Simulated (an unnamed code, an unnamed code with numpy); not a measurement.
# CsLuS2: band edges against volume, part 4 of 4

Aim: follow the gap, extrema and masses of CsLuS2 with volume. The cell was relaxed beforehand at this level; its volume lies 3.5 % under that of the starting entry.

unnamed code; DFT PBEsol, scalar-relativistic, plane waves, PAW.

So far, gap (eV): step 5 (curvature at the band edges, V/V0 1.06) 1.99; step 8 (V/V0 1.03) 1.93; step 11 (V/V0 0.97) 1.75; step 14 (V/V0 0.94) 1.65.

### 16. Bands over the whole zone, band mesh 12×12×12, V/V0 0.9

File input.yaml:

```yaml
crystal:
  lattice:
    - [1.8985692039, 1.096139441, 7.7037412253]
    - [-1.8985692039, 1.096139441, 7.7037412253]
    - [0.0, -2.1922788819, 7.7037412253]
  atoms:
    - { symbol: Cs, position: [1.0, 0.0, 0.0] }
    - { symbol: Lu, position: [0.5, 0.5, 0.5] }
    - { symbol: S, position: [0.7707745192, 0.7707745192, 0.7707745192] }
    - { symbol: S, position: [0.2292254808, 0.2292254808, 0.2292254808] }
kpoints:
  mp_grid: { grid: [9, 9, 9] }
  band_path:
    path:
      - [[0.0, 0.0, 0.0], [0.5, 0.5, 0.5], [0.81983634, 0.18016366, 0.5]]
      - [[0.5, -0.18016366, 0.18016366], [0.5, 0.0, 0.0], [0.0, 0.0, 0.0], [0.34008183, -0.34008183, 0.0]]
      - [[0.65991817, 0.0, 0.34008183], [0.5, 0.0, 0.5], [0.0, 0.0, 0.0]]
    npoints: 8
hamiltonian:
  xc: pbesol
scf:
  occupations: { method: gaussian, width: 0.01 }
  n_extra_bands: 10
output:
  eigenvalues: true
  boltztrap: { nscf_kmesh: [12, 12, 12] }
checkpoint:
  read: start.run
  write: ck
  compress: false
  write_wavefunctions: false
  write_every: 100000
```

On the command line:

```console
dft run input.yaml --threads 4 --pin off --max-ram 8192MiB --backend cpu --events-out ev --progress --plain --runs-dir out
```

Numbers of over 12 decimals in the logs are rounded to 6 here.

Log:

```text
[...]
Crystal: 4 atoms, lattice volume = 96.193 Å³
Basis set: ecut = 420 eV, 1897 PW (Γ), FFT grids on a1−a3, a2−a3, a3
Bands: 33, of which v1, the nominal top of the filled ones, is band 23 counted from 1 (22 counted from 0)
Symmetry: 12 space group operations
[...]
k-points: 85 of 729
[...]
--- Band table (eV; the first three rows and the last of 85) ---
  k-point 0: bands = [... 19 lower, 7.3613, 9.2042, 9.3173, 9.3173, 12.0310, 12.8936, 12.8936, 13.3318, ... 6 higher]
  k-point 1: bands = [... 19 lower, 7.4211, 8.6214, 9.0694, 9.1137, 12.3385, 12.8244, 13.2286, 13.7726, ... 6 higher]
  k-point 2: bands = [... 19 lower, 7.5473, 7.6250, 8.7168, 8.7619, 12.1033, 13.1842, 13.9227, 13.9311, ... 6 higher]
  k-point 84: bands = [... 19 lower, 7.4531, 8.6150, 8.7623, 9.0429, 12.3794, 13.1739, 13.2756, 13.5141, ... 6 higher]
[key lines of the parts left out:]
SCF converged after 2 iterations
Free energy (F): -21974.259194 eV
Fermi energy:    10.082070 eV
```

Run time: 9.6 s. Hardware: 4 threads of Arm Neoverse V1, shared host; peak memory 0.56 GiB; 36 s of CPU time.

### 17. Curvature at the band edges, V/V0 0.9

input.yaml, the sections that differ from step 16:

```yaml
kpoints:
  mp_grid: { grid: [9, 9, 9] }
output:
  eigenvalues: true
  eigenstates:
    kpoints:
      - [0.0, -0.5, -0.5]
      - [0.002417333, -0.502417333, -0.5]
      - [0.001395648, -0.498604352, -0.502791296]
      - [0.009808708, -0.490191292, -0.490191292]
      - [0.002696185, -0.500722441, -0.501973744]
      - [0.000722441, -0.502696185, -0.498026256]
      - [0.008645117, -0.494773509, -0.493064196]
      - [-0.005226491, -0.508645117, -0.506935804]
      [... 98 more points cut here ...]
# crystal, hamiltonian, scf, checkpoint: as in step 16
```

Log:

```text
[...]
Crystal: 4 atoms, lattice volume = 96.193 Å³
Basis set: ecut = 420 eV, 1897 PW (Γ), FFT grids on a1−a3, a2−a3, a3
Bands: 33, of which v1, the nominal top of the filled ones, is band 23 counted from 1 (22 counted from 0)
Symmetry: 12 space group operations
[...]
k-points: 85 of 729
[...]
--- Band table (eV; the first three rows and the last of 85) ---
  k-point 0: bands = [... 19 lower, 7.3613, 9.2042, 9.3173, 9.3173, 12.0310, 12.8936, 12.8936, 13.3318, ... 6 higher]
  k-point 1: bands = [... 19 lower, 7.4211, 8.6214, 9.0694, 9.1137, 12.3385, 12.8244, 13.2286, 13.7726, ... 6 higher]
  k-point 2: bands = [... 19 lower, 7.5473, 7.6250, 8.7168, 8.7619, 12.1033, 13.1842, 13.9227, 13.9311, ... 6 higher]
  k-point 84: bands = [... 19 lower, 7.4531, 8.6150, 8.7623, 9.0429, 12.3794, 13.1739, 13.2756, 13.5141, ... 6 higher]
[key lines of the parts left out:]
SCF converged after 2 iterations
Free energy (F): -21974.259194 eV
Fermi energy:    10.082070 eV
```

The job ended after 6.6 s (4 threads; peak memory 0.54 GiB; 25 s of CPU time).

At V/V0 = 0.9 the gap is 1.48 eV, from Γ to F, against 1.65 eV (Γ to F) at 0.94.

### 18. Another volume, V/V0 0.85

The next volume of the series.

The cell differs from the one that the last finished run ended in (a 8.010 → 7.795 Å, b 8.010 → 7.795 Å, c 8.010 → 7.795 Å, α 27.4 → 27.8°, β 27.4 → 27.8°, γ 27.4 → 27.8°).

File input.yaml:

```yaml
crystal:
  lattice:
    - [1.8712378369, 1.0803596688, 7.4898476796]
    - [-1.8712378369, 1.0803596688, 7.4898476796]
    - [0.0, -2.1607193377, 7.4898476796]
  atoms:
    - { symbol: Cs, position: [1.0, 0.0, 0.0] }
    - { symbol: Lu, position: [0.5, 0.5, 0.5] }
    - { symbol: S, position: [0.772994733, 0.772994733, 0.772994733] }
    - { symbol: S, position: [0.227005267, 0.227005267, 0.227005267] }
kpoints:
  mp_grid: { grid: [9, 9, 9] }
hamiltonian:
  xc: pbesol
scf:
  occupations: { method: gaussian, width: 0.02 }
output:
  forces: true
  stress: true
  eigenvalues: true
  write_density: true
  write_potential: true
  elf: true
  volumetric_format: npy
relax:
  adjacent_minimum: "off"
  f_tol: 0.001
  max_steps: 60
  cell: { stress_tol: 0.02, fix: [volume] }
```

Log:

```text
[...]
Crystal: 4 atoms, lattice volume = 90.849 Å³
Basis set: ecut = 420 eV, 1789 PW (Γ), FFT grids on a1−a2, a2, −a2+a3, exchange–correlation on 54×108×54 points (8 copies of the dense FFT grid, shifted against one another)
Bands: 28, of which v1, the nominal top of the filled ones, is band 23 counted from 1 (22 counted from 0)
Symmetry: 12 space group operations
[...]
--- Relaxed structure (5 steps of the walk, 4 accepted, 1 SCFs on fresh bases) ---
[...]
cell:  # Å, volume = 90.8493 Å³
    - [1.855556, 1.071306, 7.616980]
    - [-1.855556, 1.071306, 7.616980]
    - [0, -2.142612, 7.616980]
  atoms:
    - { symbol: Cs, position: [1.0, 0.0, 5.551115123125783e-17] }
    - { symbol: Lu, position: [0.5, 0.5, 0.5] }
    - { symbol: S, position: [0.769685, 0.769685, 0.769685] }
    - { symbol: S, position: [0.230315, 0.230315, 0.230315] }
[key lines of the parts left out:]
SCF converged after 6 iterations
Free energy (F): -21973.978273 eV
Fermi energy:    10.818674 eV
P = ⅓ Tr σ = 10.8047 GPa (108.047 kbar)
```

The job ended after 33 s (4 threads; peak memory 0.58 GiB).

The relaxation ends with a largest force component of 5.2e-5 eV/Å.

### 19. Band mesh and path, band mesh 18×18×18, V/V0 0.85

File input.yaml:

```yaml
crystal:
  lattice:
    - [1.8555560841, 1.0713058046, 7.6169796554]
    - [-1.8555560841, 1.0713058046, 7.6169796554]
    - [0.0, -2.1426116093, 7.6169796554]
  atoms:
    - { symbol: Cs, position: [1.0, 0.0, 0.0] }
    - { symbol: Lu, position: [0.5, 0.5, 0.5] }
    - { symbol: S, position: [0.7696847151, 0.7696847151, 0.7696847151] }
    - { symbol: S, position: [0.2303152849, 0.2303152849, 0.2303152849] }
kpoints:
  mp_grid: { grid: [9, 9, 9] }
  band_path:
    path:
      - [[0.0, 0.0, 0.0], [0.5, 0.5, 0.5], [0.8201456, 0.1798544, 0.5]]
      - [[0.5, -0.1798544, 0.1798544], [0.5, 0.0, 0.0], [0.0, 0.0, 0.0], [0.3399272, -0.3399272, 0.0]]
      - [[0.6600728, 0.0, 0.3399272], [0.5, 0.0, 0.5], [0.0, 0.0, 0.0]]
    npoints: 8
hamiltonian:
  xc: pbesol
scf:
  occupations: { method: gaussian, width: 0.01 }
  n_extra_bands: 10
output:
  eigenvalues: true
  boltztrap: { nscf_kmesh: [18, 18, 18] }
checkpoint:
  read: start.run
  write: ck
  compress: false
  write_wavefunctions: false
  write_every: 100000
```

Log:

```text
[...]
Crystal: 4 atoms, lattice volume = 90.849 Å³
Basis set: ecut = 420 eV, 1783 PW (Γ), FFT grids on a1−a2, a2, −a2+a3
Bands: 33, of which v1, the nominal top of the filled ones, is band 23 counted from 1 (22 counted from 0)
Symmetry: 12 space group operations
[...]
k-points: 85 of 729
[...]
--- Band table (eV; the first three rows and the last of 85) ---
  k-point 0: bands = [... 19 lower, 8.1258, 10.0506, 10.1765, 10.1765, 12.7810, 13.6998, 13.6998, 14.4101, ... 6 higher]
  k-point 1: bands = [... 19 lower, 8.1920, 9.4164, 9.8801, 9.9521, 13.0974, 13.6552, 14.0605, 14.7490, ... 6 higher]
  k-point 2: bands = [... 19 lower, 8.3237, 8.3661, 9.5066, 9.5267, 12.8099, 14.0282, 14.7536, 14.7937, ... 6 higher]
  k-point 84: bands = [... 19 lower, 8.2272, 9.4062, 9.5725, 9.8732, 13.1672, 14.0000, 14.1103, 14.3394, ... 6 higher]
[key lines of the parts left out:]
SCF converged after 2 iterations
Free energy (F): -21973.978304 eV
Fermi energy:    10.818809 eV
```

Wall time 20 s (4 threads); peak memory 0.97 GiB.

The electronic bands at the labelled points (eV, zero at the Fermi level of the run; v1 is the highest filled band, c1 the lowest empty one):

| point | v4 | v3 | v2 | v1 | c1 | c2 | c3 | c4 |
| --- | --- | --- | --- | --- | --- | --- | --- | --- |
| Γ | -2.69 | -0.77 | -0.64 | -0.64 | 1.96 | 2.88 | 2.88 | 3.59 |
| T | -2.63 | -1.81 | -0.80 | -0.80 | 2.49 | 2.98 | 3.00 | 3.00 |
| H2 | -3.21 | -2.76 | -2.40 | -2.18 | 3.17 | 3.90 | 4.10 | 5.18 |
| jump to H0 | -3.21 | -2.76 | -2.40 | -2.18 | 3.17 | 3.90 | 4.10 | 5.18 |
| L | -2.48 | -2.42 | -2.38 | -1.73 | 1.42 | 2.00 | 4.54 | 5.39 |
| Γ | -2.69 | -0.77 | -0.64 | -0.64 | 1.96 | 2.88 | 2.88 | 3.59 |
| S0 | -3.21 | -2.71 | -2.49 | -2.13 | 3.18 | 3.91 | 4.14 | 5.09 |
| jump to S2 | -3.21 | -2.71 | -2.49 | -2.13 | 3.18 | 3.91 | 4.14 | 5.09 |
| F | -3.00 | -2.70 | -1.51 | -1.44 | 0.59 | 3.39 | 4.83 | 5.24 |
| Γ | -2.69 | -0.77 | -0.64 | -0.64 | 1.96 | 2.88 | 2.88 | 3.59 |

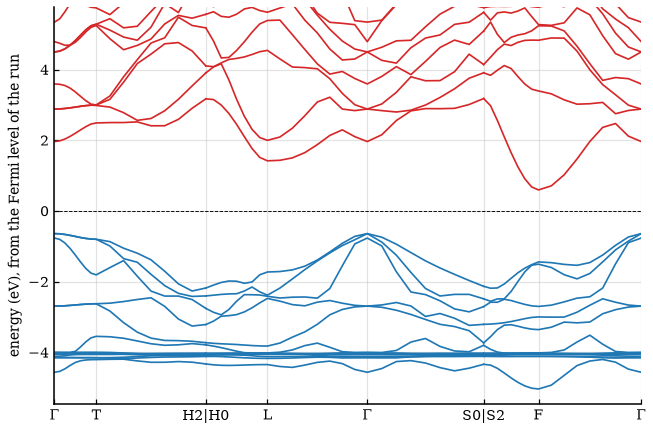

Electronic bands along the path; lines of filled and empty bands in two colours.

The path shows an indirect gap of 1.23 eV (valence top at Γ, conduction bottom at F). The least direct gap is 2.04 eV.

### 20. Curvature at the band edges, V/V0 0.85

input.yaml, the sections that differ from step 19:

```yaml
kpoints:
  mp_grid: { grid: [9, 9, 9] }
output:
  eigenvalues: true
  eigenstates:
    kpoints:
      - [0.0, -0.5, -0.5]
      - [0.002362567, -0.502362567, -0.5]
      - [0.001364029, -0.498635971, -0.502728058]
      - [0.00969824, -0.49030176, -0.49030176]
      - [0.002635102, -0.500706073, -0.501929028]
      - [0.000706073, -0.502635102, -0.498070972]
      - [0.008528278, -0.494812896, -0.493142309]
      - [-0.005187104, -0.508528278, -0.506857691]
      [... 98 more points cut here ...]
# crystal, hamiltonian, scf, checkpoint: as in step 19
```

Log:

```text
[...]
Crystal: 4 atoms, lattice volume = 90.849 Å³
Basis set: ecut = 420 eV, 1783 PW (Γ), FFT grids on a1−a2, a2, −a2+a3
Bands: 33, of which v1, the nominal top of the filled ones, is band 23 counted from 1 (22 counted from 0)
Symmetry: 12 space group operations
[...]
k-points: 85 of 729
[...]
--- Band table (eV; the first three rows and the last of 85) ---
  k-point 0: bands = [... 19 lower, 8.1258, 10.0506, 10.1765, 10.1765, 12.7810, 13.6998, 13.6998, 14.4101, ... 6 higher]
  k-point 1: bands = [... 19 lower, 8.1920, 9.4164, 9.8801, 9.9521, 13.0974, 13.6552, 14.0605, 14.7490, ... 6 higher]
  k-point 2: bands = [... 19 lower, 8.3237, 8.3661, 9.5066, 9.5267, 12.8099, 14.0282, 14.7536, 14.7937, ... 6 higher]
  k-point 84: bands = [... 19 lower, 8.2272, 9.4062, 9.5725, 9.8732, 13.1672, 14.0000, 14.1103, 14.3394, ... 6 higher]
[key lines of the parts left out:]
SCF converged after 2 iterations
Free energy (F): -21973.978304 eV
Fermi energy:    10.818809 eV
```

It took 6.6 s on 4 threads; peak memory 0.53 GiB; 25 s of CPU time.

Principal masses from central differences at 0.008 and 0.03 1/Å; none where several bands meet, where no mass tensor could be fitted or where the gap at the point is too small for a parabola. Band extrema:

| band | point | k1 | k2 | k3 | valleys in the zone | degeneracy | E - E_VBM (eV) | direct gap there (eV) | m1 (m_e) | m2 (m_e) | m3 (m_e) | DOS mass of one valley (m_e) | conductivity mass (m_e) | non-parabolicity (1/eV) |
| --- | --- | --- | --- | --- | --- | --- | --- | --- | --- | --- | --- | --- | --- | --- |
| conduction | F | 0 | -0.5 | -0.5 | 3 | 1 | 1.236 | 2.036 | 0.201 | 0.349 | 1.21 | 0.439 | 0.346 | - |
| valence | Γ | 0 | 0 | 0 | 1 | 2 | 0 | 2.604 | - | - | - | - | - | - |

At V/V0 = 0.85 the gap is 1.24 eV, from Γ to F, against 1.48 eV (Γ to F) at 0.9.

### 21. The series

This step: DFT PBEsol, scalar-relativistic, plane waves, PAW (unnamed code with numpy post-processing).

Series, by row:

| V/V0 | pressure (GPa) | gap (eV) | VBM | CBM | electron conductivity mass (m_e) | hole conductivity mass (m_e) |
| --- | --- | --- | --- | --- | --- | --- |
| 1.06 | -2.43 | 1.995 | Γ | F | 0.451 | 0.984 |
| 1.03 | -1.31 | 1.927 | Γ | F | 0.438 | 0.951 |
| 0.97 | 1.54 | 1.754 | Γ | F | 0.41 | 0.874 |
| 0.94 | 3.34 | 1.648 | Γ | F | 0.395 | 0.836 |
| 0.9 | 6.24 | 1.484 | Γ | F | 0.375 | 0.781 |
| 0.85 | 10.8 | 1.236 | Γ | F | 0.346 | 0.662 |

Gap against pressure:

| pressure (GPa) | gap (eV) |
| --- | --- |
| -2.43 | 1.99 |
| -1.31 | 1.93 |
| 1.54 | 1.75 |
| 3.34 | 1.65 |
| 6.24 | 1.48 |
| 10.80 | 1.24 |

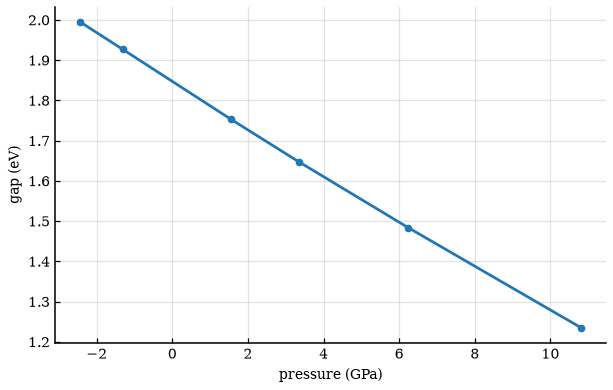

Gap against pressure.

### 22. Summary of results

```json
{
 "V/V0, first and last": "1.06 and 0.85",
 "pressure (GPa), first and last": "-2.43 and 10.8",
 "gap (eV), first and last": "1.995 and 1.236",
 "electron conductivity mass (m_e), first and last": "0.451 and 0.346",
 "hole conductivity mass (m_e), first and last": "0.984 and 0.662"
}
```

What this shows: A parabola through the 4 points from -2.4 to 3.3 GPa with the conduction minimum at F gives a gap of 1.85 eV and a slope of -60 meV/GPa at zero pressure. The gap narrows with pressure over the whole range. A real crystal may change phase within this range. Semilocal functionals usually give gaps that are too small, and light masses that are too light along with them. Spin–orbit coupling is left out, which can shift and split bands of the heavier elements.

[Launcher and loader lines and one remark on files are left out of these logs.]

[Logs are printed without paths, hosts, clocks, repeated set-up lines and the standing remarks that a program may print on its own settings, such as how far it seeks lower states.]

[Hosts, paths, dates, database ids (printed as entryN), source tags and the programs' standing remarks are cut or masked in the printed files.]
